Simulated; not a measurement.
# CH5CdNO: single points with varied inputs, part 2 of 2

Gaussian basis; the settings change from run to run.

### Step 9. r2SCAN/def2-mTZVP

Set apart from the defaults: D4 dispersion, high accuracy.

File in.yaml:

```yaml
crystal:
  periodic: [false, false, false]
  atoms:
    - {symbol: C, position_ang: [-0.816471, -0.072633, 1.895950]}
    - {symbol: O, position_ang: [-0.390411, -0.921522, 0.870061]}
    - {symbol: Cd, position_ang: [0.349029, -0.248009, -0.821658]}
    - {symbol: N, position_ang: [1.099144, 0.466857, -2.534408]}
    - {symbol: H, position_ang: [-0.012332, 0.561421, 2.299028]}
    - {symbol: H, position_ang: [-1.186386, -0.687430, 2.726219]}
    - {symbol: H, position_ang: [-1.640426, 0.592885, 1.597077]}
    - {symbol: H, position_ang: [0.553379, 0.170362, -3.335816]}
    - {symbol: H, position_ang: [2.044464, 0.138067, -2.696453]}
basis:
  gaussian: {orbitals: def2-mTZVP}
hamiltonian: {xc: {name: r2SCAN}, dispersion: d4}
accuracy: high
output: {forces: true}
```

On the command line:

```
dft run in.yaml --threads 4 --pin off --events-out ev --progress --plain --max-ram 10444MiB
```

Standard output:

```text
Functional definition: r2SCAN
  name "r2SCAN"
  cite "Furness, Kaplan, Ning, Perdew & Sun, J. Phys. Chem. Lett. 11, 8208 (2020) doi:10.1021/acs.jpclett.0c02405"
  cite "Furness, Kaplan, Ning, Perdew & Sun, J. Phys. Chem. Lett. 11, 9248 (2020) doi:10.1021/acs.jpclett.0c03077"
  parent r2scan
  parameter k0 = 0.174
  parameter k1 = 0.065
  parameter a1 = 4.9479
  exchange = r2scan_x(k0 = k0, k1 = k1, a1 = a1)
  correlation = r2scan_c
2312 factors; integrals over basis functions are off by at most 1.6e-8 eV
mean field evaluation 1: about -9202.3720 eV, gradient 9.5e1 eV
mean field evaluation 2: about -9092.9695 eV, gradient 2.1e2 eV
mean field evaluation 4: about -9219.0341 eV, gradient 2.9e1 eV
mean field evaluation 8: about -9220.6892 eV, gradient 4.4e-1 eV
mean field evaluation 16: about -9220.6839 eV, gradient 3.1e-5 eV
mean field -9220.68389149 eV, -338.8538830082 hartree, gradient 1.9e-8 eV, S^2 0.000000; 0 other end points of the search recorded, 0 dependent functions left out
the calculation of the forces begins
reference -9220.68389258 eV, -338.8538830482 hartree; 23, 23 occupied and 87, 87 virtual orbitals, 2312 factors
Total energy: -9220.71738989 eV, -338.8551140516 hartree
Atom 0 at    -0.816471    -0.072633     1.895950 Å, force    -0.105116     0.297563     0.257370 eV/Å
Atom 1 at    -0.390411    -0.921522     0.870061 Å, force     0.055207    -0.414669    -0.147445 eV/Å
Atom 2 at     0.349029    -0.248009    -0.821658 Å, force     0.021396     0.019972    -0.047434 eV/Å
Atom 3 at     1.099144     0.466857    -2.534408 Å, force    -0.018640     0.226872     0.052201 eV/Å
Atom 4 at    -0.012332     0.561421     2.299028 Å, force     0.029165     0.030595     0.028650 eV/Å
Atom 5 at    -1.186386    -0.687430     2.726219 Å, force    -0.011003    -0.032410     0.024590 eV/Å
Atom 6 at    -1.640426     0.592885     1.597077 Å, force    -0.039810     0.031725    -0.001257 eV/Å
Atom 7 at     0.553379     0.170362    -3.335816 Å, force    -0.094322    -0.076874    -0.138583 eV/Å
Atom 8 at     2.044464     0.138067    -2.696453 Å, force     0.163123    -0.082773    -0.028093 eV/Å
Dipole moment:     0.098173    -0.006332    -0.231208 e Å
```

It took 7.5 s on 4 threads of Arm Neoverse V1, shared host; peak memory 0.4 GiB.

Largest force 0.444 eV/Å, dipole 1.21 D.

### Step 10. BHLYP/STO-3G

Options: D3(BJ) dispersion.

Edit in.yaml of step 9 so:

```diff
@@ -13,5 +13,4 @@
 basis:
-  gaussian: {orbitals: def2-mTZVP}
-hamiltonian: {xc: {name: r2SCAN}, dispersion: d4}
-accuracy: high
+  gaussian: {orbitals: STO-3G}
+hamiltonian: {xc: {name: BHLYP}, dispersion: d3bj}
 output: {forces: true}
```

Launched as before.

Standard output:

```text
Functional definition: BHLYP
  name "BHLYP"
  cite "Becke, J. Chem. Phys. 98, 1372 (1993) doi:10.1063/1.464304"
  cite "Becke, Phys. Rev. A 38, 3098 (1988) doi:10.1103/PhysRevA.38.3098"
  cite "Lee, Yang & Parr, Phys. Rev. B 37, 785 (1988) doi:10.1103/PhysRevB.37.785"
  parameter a = 0.5
  exchange = (1 - a)*b88_x + a*exact_x
  correlation = lyp_c
639 factors; integrals over basis functions are off by at most 5.6e-4 eV
mean field evaluation 1: about -151904.3658 eV, gradient 3.0e1 eV
mean field evaluation 2: about -151904.7392 eV, gradient 3.0e1 eV
mean field evaluation 4: about -151907.3494 eV, gradient 1.3e0 eV
mean field evaluation 8: about -151907.4252 eV, gradient 1.2e-2 eV
mean field -151907.42523593 eV, -5582.4949108694 hartree, gradient 3.9e-5 eV, S^2 0.000000; 0 other end points of the search recorded, 0 dependent functions left out
the calculation of the forces begins
reference -151907.42537170 eV, -5582.4949158589 hartree; 37, 37 occupied and 10, 10 virtual orbitals, 639 factors
Total energy: -151907.63268908 eV, -5582.5025346321 hartree
Atom 0 at    -0.816471    -0.072633     1.895950 Å, force    -0.069643     0.893544     0.198161 eV/Å
Atom 1 at    -0.390411    -0.921522     0.870061 Å, force     1.679618    -0.486643    -3.928643 eV/Å
Atom 2 at     0.349029    -0.248009    -0.821658 Å, force    -0.185502     0.260201     0.448081 eV/Å
Atom 3 at     1.099144     0.466857    -2.534408 Å, force    -1.795597    -0.049488     4.181198 eV/Å
Atom 4 at    -0.012332     0.561421     2.299028 Å, force     0.033253     0.263646     0.264347 eV/Å
Atom 5 at    -1.186386    -0.687430     2.726219 Å, force    -0.128528    -0.077494     0.295720 eV/Å
Atom 6 at    -1.640426     0.592885     1.597077 Å, force    -0.206074     0.268000     0.161223 eV/Å
Atom 7 at     0.553379     0.170362    -3.335816 Å, force    -0.529440    -0.516966    -1.181243 eV/Å
Atom 8 at     2.044464     0.138067    -2.696453 Å, force     1.201913    -0.554801    -0.438845 eV/Å
Dipole moment:     0.064030    -0.107174    -0.156056 e Å
```

Wall time 0.85 s (4 threads of Arm Neoverse V1, shared host); peak memory 0.4 GiB.

Largest force 4.551 eV/Å, dipole 0.96 D.

### Step 11. All runs side by side

| level | charge | multiplicity | geometry | functions | energy (eV) | time |
| --- | --- | --- | --- | --- | --- | --- |
| B2GP-PLYP/ANO-RCC-VTZP | 0 | 1 | relaxed | 228 | -156854.397 | 36 s |
| r2SCAN/def2-mTZVPP | 0 | 1 | relaxed | 125 | -9221.052 | 2.4 s |
| r2SCAN50/def2-TZVPP | 0 | 1 | relaxed | 219 | -9217.960 | 3.4 s |
| r2SCAN50/def2-TZVPP | 0 | 1 | relaxed | 219 | -9217.967 | 7.5 s |
| wB97X/def2-SVP | 0 | 3 | shaken | 98 | -9212.218 | 3.4 s |
| B2GP-PLYP/def2-mTZVPP | 0 | 1 | shaken | 125 | -9206.634 | 7.5 s |
| PBE-QIDH/def2-mTZVPP | 0 | 1 | relaxed | 125 | -9208.998 | 2 s |
| r2SCAN/def2-mTZVP | 0 | 1 | relaxed | 110 | -9220.717 | 7.5 s |
| BHLYP/STO-3G | 0 | 1 | relaxed | 47 | -151907.633 | 0.85 s |

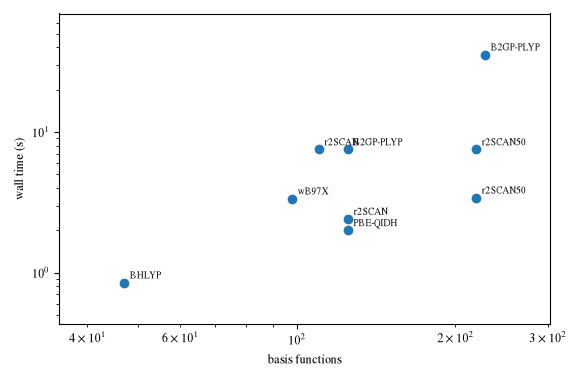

Wall time against the number of basis functions (shared host).

### Step 12. Outcome

This closing draws on all 2 parts.

| quantity | value |
| --- | --- |
| runs | 9 |
| quickest | BHLYP/STO-3G, 0.85 s |
| slowest | B2GP-PLYP/ANO-RCC-VTZP, 36 s |
| spread of total energies, same state and geometry | 147645.4 eV |
| dipole, same state and geometry | 0.96 to 1.21 D |

In words: Run time spans a factor of 42, from BHLYP/STO-3G to B2GP-PLYP/ANO-RCC-VTZP. The jobs differ in tasks and options as well as level. Total energies at one charge and spin differ by 147645 eV between levels, so only differences within one level mean anything. Some of these runs are scalar-relativistic and others not, which shifts the totals of all-electron atoms past neon by several eV an atom and more; core potentials, where a basis has them, take the core out of the total altogether. At the PBE0-D4/def2-TZVP geometry and in the same state, the sound runs without point charges leave forces up to 4.55 eV/Å (BHLYP/STO-3G), against 10.6 eV/Å where the atoms were moved. At that geometry and state the dipole changes by 26 % between the lowest and highest value.
